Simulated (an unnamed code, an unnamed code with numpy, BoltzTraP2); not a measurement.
# Band extrema and thermoelectric coefficients of BAs

How do electrons and holes move in BAs? Find the band edges, their curvature and the transport coefficients against doping.

Main program and level: unnamed code; DFT LDA, scalar-relativistic, plane waves, PAW.

The experiments to compare with:

For BAs, zinc blende (CVT-grown opaque bulk crystals, 300 K), “Optical properties of cubic boron arsenide” (2019, arxiv:1911.04914) gives, by spectroscopic ellipsometry: band gap (direct gap from square of absorption coefficient, average of two …) about 4.12 eV [Extrapolated from square of absorption coefficient from ellipsometry; average of two …].

This is a report of a sequence of runs, with most program output left out.

**1. The starting structure**

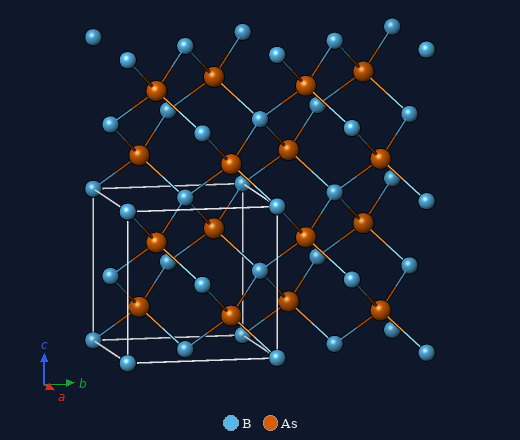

The starting structure, seen slightly off an axis (boron blue, arsenic orange). 1×2×2 cells are drawn. This picture shows the conventional cell, with its axes. Bonds to atoms that aren't drawn are left out. Some periodic images of atoms are drawn too.

**2. A first look on a coarse mesh**

A cheap first run: it tells metal from semiconductor and sets the mesh and the occupations of what follows.

The input, input.yaml:

```yaml
crystal:
  lattice:
    - [0.0, 2.3885, 2.3885]
    - [2.3885, 0.0, 2.3885]
    - [2.3885, 2.3885, 0.0]
  atoms:
    - { symbol: B, position: [0.0, 0.0, 0.0] }
    - { symbol: As, position: [0.75, 0.75, 0.75] }
kpoints:
  mp_grid: { grid: [6, 6, 6] }
hamiltonian:
  xc: lda
scf:
  occupations: { method: gaussian, width: 0.05 }
output:
  forces: true
  stress: true
  eigenvalues: true
```

Started as:

```console
$ dft run input.yaml --threads 4 --pin off --max-ram 9216MiB --backend cpu --events-out ev --progress --plain --runs-dir out
```

Run time: 0.3 s. Hardware: 4 threads of Intel Xeon Platinum 8488C (Sapphire Rapids), shared host; peak memory 0.33 GiB.

A gap read on the k-mesh alone can miss the band edges.

Numbers from this step:

- free energy: -4923.5003 eV
- pressure: -3.896 GPa
- energy per atom: -2461.7502 eV
- volume per atom: 13.63 Å³
- VBM k: 0, 0, 0
- CBM k: 0, 0.3333, 0.3333
- gap on the ground-state mesh: 1.228 eV
- direct gap on the ground-state mesh: 3.250 eV

The cell starts stretched (-3.9 GPa), and the mesh shows a gap of 1.23 eV.

**3. Run at the given cell**

The cell keeps its given size, so that the results do not carry the functional's error in volume. Symmetry or small forces leave the ions in place.

input.yaml, the sections that differ from step 2:

```yaml
kpoints:
  mp_grid: { grid: [10, 10, 10] }
scf:
  occupations: { method: gaussian, width: 0.02 }
output:
  forces: true
  stress: true
  eigenvalues: true
  populations: true
# crystal, hamiltonian: as in step 2
```

Wall time 0.55 s (4 threads); peak memory 0.37 GiB.

Numbers from this step:

```
free energy                         : -4923.5192 eV
pressure                            : -3.928 GPa
energy per atom                     : -2461.7596 eV
CBM k                               : 0, 0.4, 0.4
gap on the ground-state mesh        : 1.129 eV
direct gap on the ground-state mesh : 3.253 eV
```

For the gap on the ground-state mesh, step 2 gave 1.23 eV; this run, with k-mesh 10×10×10 and smearing width 0.02 eV, gives 1.13 eV.

**4. Band mesh and path**

Transport needs the bands over the whole zone. They are solved at fixed density on 24×24×24 points, with empty bands.

input.yaml, the sections that differ from step 3:

```yaml
kpoints:
  mp_grid: { grid: [10, 10, 10] }
  band_path:
    path:
      - [[0.0, 0.0, 0.0], [-0.5, -0.5, 0.0], [-0.375, -0.375, 0.25]]
      - [[-0.375, 0.0, 0.375], [0.0, 0.0, 0.0], [0.0, 0.0, 0.5], [-0.5, -0.25, 0.25], [-0.5, -0.5, 0.0]]
    npoints: 8
scf:
  occupations: { method: gaussian, width: 0.01 }
  n_extra_bands: 8
output:
  eigenvalues: true
  boltztrap: { nscf_kmesh: [24, 24, 24] }
checkpoint:
  read: start.run
  write: ck
  compress: false
  write_wavefunctions: false
  write_every: 100000
# crystal, hamiltonian: as in step 3
```

Run time: 2.2 s. Hardware: 4 threads; peak memory 0.4 GiB; 7.8 s of CPU time.

The electronic bands at the labelled points (eV, zero at the Fermi level of the run; v1 is the highest filled band, c1 the lowest empty one):

```tsv
point	v3	v2	v1	c1	c2	c3	c4
Γ	-0.56	-0.56	-0.56	2.69	2.69	2.69	4.08
X	-8.98	-4.63	-4.63	0.78	0.87	10.69	10.69
U	-8.59	-6.53	-4.04	1.43	4.92	8.59	9.10
jump to K	-8.59	-6.53	-4.04	1.43	4.92	8.59	9.10
Γ	-0.56	-0.56	-0.56	2.69	2.69	2.69	4.08
L	-9.31	-2.38	-2.38	2.11	4.20	4.20	8.15
W	-8.49	-6.06	-5.76	4.63	5.29	6.14	6.48
X	-8.98	-4.63	-4.63	0.78	0.87	10.69	10.69
```

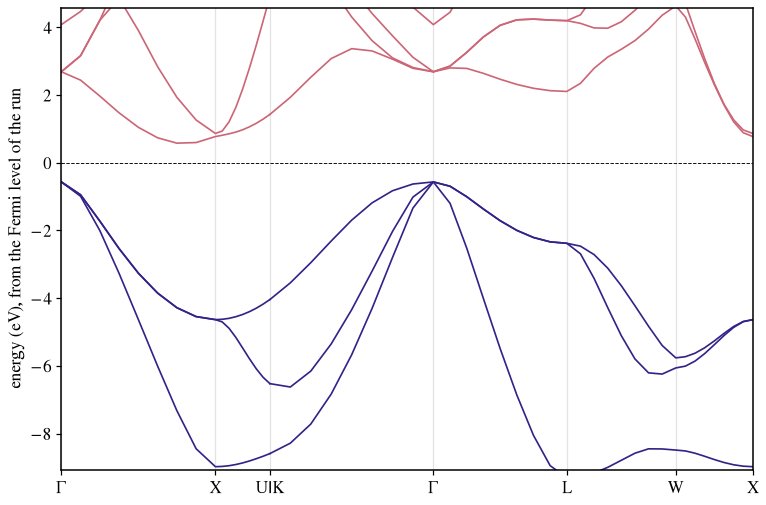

Electronic bands along the path; lines of filled and empty bands in two colours.

The path shows an indirect gap of 1.15 eV (valence top at Γ, conduction bottom between Γ and X). The least direct gap is 3.25 eV.

**5. Search between mesh points**

An extremum need not lie on a mesh point. Small steps around each candidate give slope and curvature, and a Newton step moves towards the true extremum.

input.yaml, the sections that differ from step 4:

```yaml
kpoints:
  mp_grid: { grid: [10, 10, 10] }
output:
  eigenvalues: true
  eigenstates:
    kpoints:
      - [0.0, 0.416666667, 0.416666667]
      - [0.0, 0.434708863, 0.434708863]
      - [0.018042196, 0.416666667, 0.434708863]
      - [0.018042196, 0.434708863, 0.416666667]
      - [0.012757759, 0.429424426, 0.442182185]
      - [-0.012757759, 0.429424426, 0.416666667]
      - [0.012757759, 0.442182185, 0.429424426]
      - [-0.012757759, 0.416666667, 0.429424426]
      - [0.025515518, 0.429424426, 0.429424426]
      - [0.0, 0.403908908, 0.429424426]
      - [0.0, 0.398624471, 0.398624471]
      - [-0.018042196, 0.416666667, 0.398624471]
      - [-0.018042196, 0.398624471, 0.416666667]
      - [-0.012757759, 0.403908908, 0.391151149]
      - [0.012757759, 0.403908908, 0.416666667]
      - [-0.012757759, 0.391151149, 0.403908908]
      - [0.012757759, 0.416666667, 0.403908908]
      - [-0.025515518, 0.403908908, 0.403908908]
      - [0.0, 0.429424426, 0.403908908]
# crystal, hamiltonian, scf, checkpoint: as in step 4
```

Run time: 0.64 s. Hardware: 4 threads; peak memory 0.36 GiB; 1.8 s of CPU time.

**6. Search between mesh points**

input.yaml, the sections that differ from step 5:

```yaml
output:
  eigenvalues: true
  eigenstates:
    kpoints:
      - [0.0, 0.401184335, 0.401184335]
      - [0.0, 0.4071984, 0.4071984]
      - [0.006014065, 0.401184335, 0.4071984]
      - [0.006014065, 0.4071984, 0.401184335]
      - [0.004252586, 0.405436921, 0.409689508]
      - [-0.004252586, 0.405436921, 0.401184335]
      - [0.004252586, 0.409689508, 0.405436921]
      - [-0.004252586, 0.401184335, 0.405436921]
      - [0.008505173, 0.405436921, 0.405436921]
      - [0.0, 0.396931749, 0.405436921]
      - [0.0, 0.39517027, 0.39517027]
      - [-0.006014065, 0.401184335, 0.39517027]
      - [-0.006014065, 0.39517027, 0.401184335]
      - [-0.004252586, 0.396931749, 0.392679162]
      - [0.004252586, 0.396931749, 0.401184335]
      - [-0.004252586, 0.392679162, 0.396931749]
      - [0.004252586, 0.401184335, 0.396931749]
      - [-0.008505173, 0.396931749, 0.396931749]
      - [0.0, 0.405436921, 0.396931749]
# crystal, kpoints, hamiltonian, scf, checkpoint: as in step 5
```

Wall time 1.7 s (4 threads); peak memory 0.36 GiB; 2.8 s of CPU time.

**7. Curvature at the band edges**

The curvature is taken from levels at small steps around each extremum, in 13 directions and at two step lengths.

input.yaml, the sections that differ from step 6:

```yaml
output:
  eigenvalues: true
  eigenstates:
    kpoints:
      - [0.0, 0.400286844, 0.400286844]
      - [0.0, 0.403327977, 0.403327977]
      - [0.003041133, 0.400286844, 0.403327977]
      - [0.003041133, 0.403327977, 0.400286844]
      - [0.002150406, 0.40243725, 0.404587655]
      - [-0.002150406, 0.40243725, 0.400286844]
      - [0.002150406, 0.404587655, 0.40243725]
      - [-0.002150406, 0.400286844, 0.40243725]
      [... 98 more points cut here ...]
# crystal, kpoints, hamiltonian, scf, checkpoint: as in step 6
```

Run time: 0.89 s. Hardware: 4 threads; peak memory 0.35 GiB; 2.9 s of CPU time.

Numbers from this step:

```yaml
gap: 1.129 eV
least_direct_gap_at_the_extrema: 3.253 eV
```

Principal masses from central differences at 0.008 and 0.03 1/Å; none where several bands meet, where no mass tensor could be fitted or where the gap at the point is too small for a parabola. Band extrema:

```tsv
band	point	k1	k2	k3	valleys in the zone	degeneracy	E - E_VBM (eV)	direct gap there (eV)	m1 (m_e)	m2 (m_e)	m3 (m_e)	DOS mass of one valley (m_e)	conductivity mass (m_e)	non-parabolicity (1/eV)
conduction	Γ-X 0.80	0	0.4003	0.4003	6	1	1.129	4.974	0.214	0.214	1.11	0.371	0.293	-
valence	Γ	0	0	0	1	3	0	3.253	-	-	-	-	-	-
```

Cartesian directions of the cell. Directional masses, by row:

```tsv
band	point	branch from the edge	offset from the edge (eV)	m along 100 (m_e)	m along 010 (m_e)	m along 001 (m_e)	m along 110 (m_e)	m along 101 (m_e)	m along 011 (m_e)	m along 111 (m_e)
conduction	Γ-X 0.80	1	0	1.11	0.214	0.214	0.359	0.359	0.214	0.293
valence	Γ	1	0	0.233	0.233	0.233	1.9	1.9	1.9	0.562
valence	Γ	2	0	0.233	0.233	0.233	0.233	0.233	0.233	0.562
valence	Γ	3	0	0.225	0.225	0.225	0.122	0.122	0.122	0.106
```

The band alignment (eV, zero at the valence-band maximum):

```tsv
	energy (eV)
conduction Γ-X 0.80	1.13
valence Γ	0.00
valence Γ	0.00
valence Γ	0.00
```

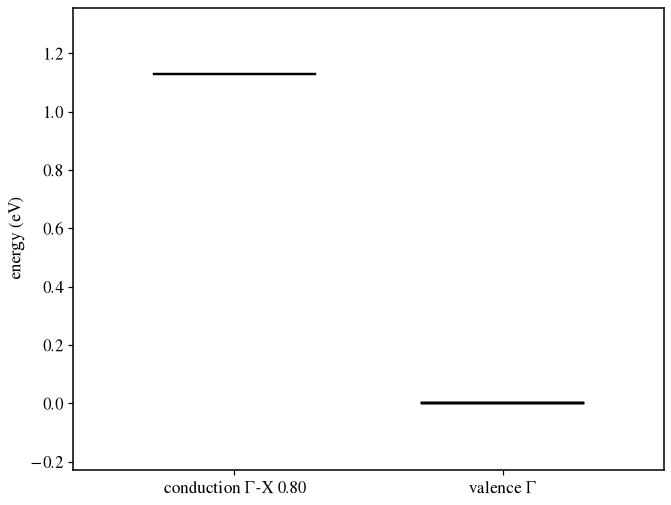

Band alignment.

The refined gap is 1.129 eV, within a few meV of the value on the ground-state mesh. The valence top is threefold here, which spin–orbit coupling would split.

**8. Boltzmann transport at constant relaxation time**

The bands are interpolated by star functions and summed on a fine mesh. With rigid bands and one relaxation time τ, the Seebeck coefficient is free of τ and the conductivities scale with it.

This step: DFT LDA, scalar-relativistic, plane waves, PAW (unnamed code with numpy post-processing).

This step gave:

- hole density-of-states mass at 300 K: 0.829 m_e, all valleys
- electron density-of-states mass at 300 K: 1.2 m_e, all valleys; rough where light
- gap used: 1.129 eV

Rigid bands, constant relaxation time; rows that the mesh does not resolve are left out; x, y and z agree. Transport, by row, the first 40 of 48 rows:

```tsv
T (K)	doping (cm^-3, + holes)	mu - E_VBM (eV)	S x (uV/K)	sigma/tau x (1/(Ω m s))	kappa_e/tau x (W/(m K s))	S² sigma/tau x (W/(m K² s))	R_H, B along z (cm³/C)	Lorenz number (1e-8 V²/K²)	conductivity mass (m_e)	minority/majority carriers	mean S with tau ~ 1/DOS (uV/K)
300	-1.00e21	1.393	-40.6	7.47e19	5.40e14	1.23e11	-0.00456	2.41	0.377	7.50e-26	-16.1
300	-3.00e20	1.252	-81	2.54e19	1.68e14	1.67e11	-0.0176	2.2	0.332	5.80e-23	-49.9
300	-1.00e20	1.182	-145.5	8.83e18	5.29e13	1.87e11	-0.0538	2	0.319	2.70e-21	-108.1
300	-3.00e19	1.134	-237.1	2.68e18	1.50e13	1.51e11	-0.18	1.86	0.315	5.60e-20	-196.8
300	-1.00e19	1.101	-328.3	8.96e17	4.88e12	9.66e10	-0.541	1.81	0.314	6.00e-19	-286.9
300	-3.00e18	1.068	-430.9	2.69e17	1.45e12	5.00e10	-1.8	1.8	0.314	7.20e-18	-389
300	-1.00e18	1.039	-525.2	8.97e16	4.82e11	2.48e10	-5.41	1.79	0.314	6.60e-17	-483.2
300	-1.00e17	0.9796	-723.5	8.97e15	4.81e10	4.70e9	-54.1	1.79	0.314	6.60e-15	-681.4
300	1.00e17	0.1355	700	1.01e16	6.19e10	4.95e9	55.9	2.04	0.279	6.60e-15	611.1
300	1.00e18	0.0756	502.1	1.01e17	6.18e11	2.55e10	5.58	2.04	0.279	6.50e-17	413.5
300	3.00e18	0.0464	408.6	3.04e17	1.85e12	5.08e10	1.85	2.03	0.278	7.00e-18	320.7
300	1.00e19	0.0126	308.7	1.02e18	6.11e12	9.70e10	0.548	2	0.277	5.70e-19	223.9
300	3.00e19	-0.0224	222.8	3.07e18	1.78e13	1.52e11	0.177	1.93	0.276	4.90e-20	150.2
300	1.00e20	-0.0721	135	1.01e19	5.73e13	1.84e11	0.0502	1.89	0.28	2.10e-21	100.9
300	3.00e20	-0.1509	65.7	2.86e19	1.87e14	1.23e11	0.0157	2.18	0.296	3.40e-23	47.3
300	1.00e21	-0.3322	30.9	8.32e19	5.92e14	7.96e10	0.00466	2.37	0.339	9.20e-27	15.2
600	-1.00e21	1.382	-82.3	7.39e19	1.02e15	5.00e11	-0.00445	2.31	0.381	1.70e-13	-42.1
600	-3.00e20	1.232	-145.1	2.44e19	3.01e14	5.14e11	-0.017	2.06	0.346	1.00e-11	-98.6
600	-1.00e20	1.145	-225.3	8.41e18	9.70e13	4.27e11	-0.0523	1.92	0.335	1.60e-10	-176.5
600	-3.00e19	1.072	-323.7	2.55e18	2.85e13	2.68e11	-0.176	1.86	0.331	2.20e-9	-273.9
600	-1.00e19	1.012	-416.9	8.54e17	9.44e12	1.48e11	-0.528	1.84	0.33	2.10e-8	-366.8
600	-3.00e18	0.9481	-520.1	2.56e17	2.82e12	6.94e10	-1.76	1.84	0.33	2.40e-7	-469.9
600	-1.00e18	0.891	-614.6	8.55e16	9.41e11	3.23e10	-5.28	1.84	0.33	2.20e-6	-564.4
600	-1.00e17	0.7718	-812.4	8.56e15	1.01e11	5.65e9	-52.8	1.97	0.329	2.20e-4	-761.9
600	1.00e17	0.3366	789.7	9.78e15	1.06e11	6.10e9	50.5	1.81	0.288	2.20e-4	730.7
600	1.00e18	0.2174	591.8	9.78e16	1.00e12	3.42e10	5.05	1.71	0.288	2.20e-6	532.9
600	3.00e18	0.1602	497.3	2.93e17	3.00e12	7.25e10	1.68	1.71	0.288	2.40e-7	438.9
600	1.00e19	0.0964	394.2	9.76e17	1.00e13	1.52e11	0.503	1.71	0.289	2.10e-8	337.5
600	3.00e19	0.0354	301.2	2.92e18	3.02e13	2.65e11	0.166	1.72	0.29	2.20e-9	249
600	1.00e20	-0.0411	202.5	9.60e18	1.03e14	3.93e11	0.0488	1.78	0.294	1.50e-10	161.4
600	3.00e20	-0.1377	120.8	2.76e19	3.28e14	4.03e11	0.0157	1.98	0.306	7.70e-12	88.4
600	1.00e21	-0.3252	60.6	8.21e19	1.12e15	3.01e11	0.00466	2.28	0.343	6.10e-14	33.3
900	-1.00e21	1.363	-119.5	7.28e19	1.46e15	1.04e12	-0.0043	2.22	0.387	3.10e-9	-70.4
900	-3.00e20	1.198	-195	2.34e19	4.32e14	8.90e11	-0.0161	2.05	0.361	8.70e-8	-139.7
900	-1.00e20	1.089	-280.2	8.01e18	1.42e14	6.28e11	-0.0499	1.96	0.352	1.10e-6	-223.6
900	-3.00e19	0.9874	-380.5	2.42e18	4.22e13	3.51e11	-0.168	1.93	0.349	1.30e-5	-323.4
900	-1.00e19	0.8997	-473.9	8.10e17	1.43e13	1.82e11	-0.504	1.96	0.348	1.20e-4	-416.7
900	-3.00e18	0.8055	-574.8	2.44e17	5.20e12	8.06e10	-1.67	2.37	0.347	0.0014	-516.7
900	-1.00e18	0.7209	-647.7	8.33e16	4.36e12	3.49e10	-4.78	5.81	0.343	0.012	-582.8
900	-1.00e17	0.5836	-272.8	2.08e16	1.21e13	1.55e9	-6.16	64.6	-	0.42	-120.5
```

Mean of the diagonal. The Seebeck coefficient by p-type doping:

```tsv
p-type doping (cm^-3)	300 K (μV/K)	600 K (μV/K)	900 K (μV/K)
1.0e17	700	790	339
1.0e18	502	592	622
3.0e18	409	497	544
1.0e19	309	394	443
3.0e19	223	301	349
1.0e20	135	202	248
3.0e20	65.7	121	162
1.0e21	30.9	60.6	88.4
```

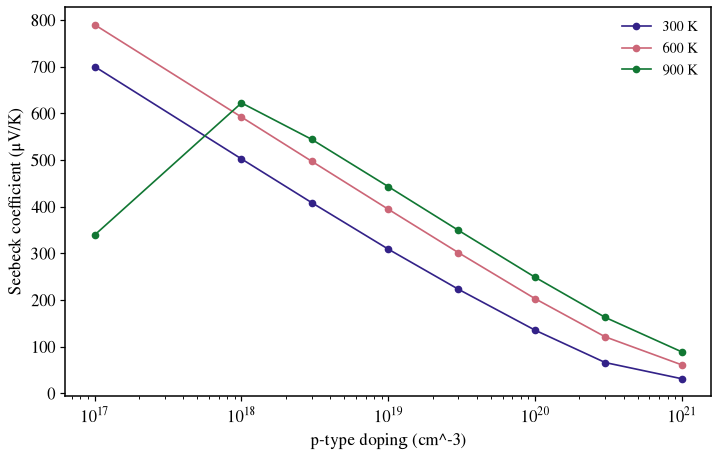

Seebeck coefficient, plotted against p-type doping.

The density of states by energy, zero at the valence-band maximum; read off at these points:

```tsv
energy (eV)	density of states (states/eV/cell)
-1.48	0.516
-1.40	0.442
-1.20	0.421
-1.00	0.361
-0.80	0.247
-0.60	0.167
-0.40	0.157
-0.20	0.086
0.00	0.004
0.20	0
0.40	0
0.60	0
0.80	0
1.00	0
1.20	0.0680
1.40	0.189
1.60	0.295
1.80	0.375
1.92	0.458
2.00	0.456
2.04	0.492
2.20	0.527
2.40	0.560
2.46	0.646
2.60	0.673
```

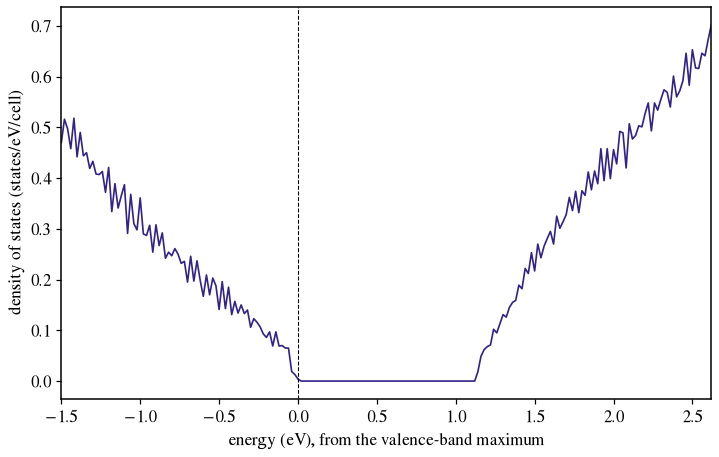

Density of states against energy.

The hot, lightly doped rows show conduction by both carriers. Its onset is set by the gap, which a semilocal level does not get right.

Settings: bands on 24×24×24 points, 2526 star functions (5 a point), sums on 120×120×120; no shift of the gap.

The thermal density-of-states mass of electrons, 1.2 mₑ, agrees with 1.2 mₑ from the curvature and the valley count.

**9. BoltzTraP2**

A public code on the same bands checks the own sums.

This step: DFT LDA, scalar-relativistic, plane waves, PAW; rigid bands, constant relaxation time (BoltzTraP2 26.3.1).

Started as:

```console
$ btp2 -vv -n 4 interpolate -m 5 -e -0.1 -E 0.1 boltztrap.boltztrap
$ btp2 -vv -n 4 integrate interpolation.bt2 250:800:250
```

Elapsed: 8.7 s, on 4 threads; peak memory 0.7 GiB.

(Part 1 of 2 ends here.)

[Launcher and loader lines and one remark on files are left out of these logs.]

[Logs are printed without paths, hosts, clocks, repeated set-up lines and the standing remarks that a program may print on its own settings, such as how far it seeks lower states.]

[Hosts, paths, dates, database ids (printed as entryN), source tags and the programs' standing remarks are cut or masked in the printed files.]
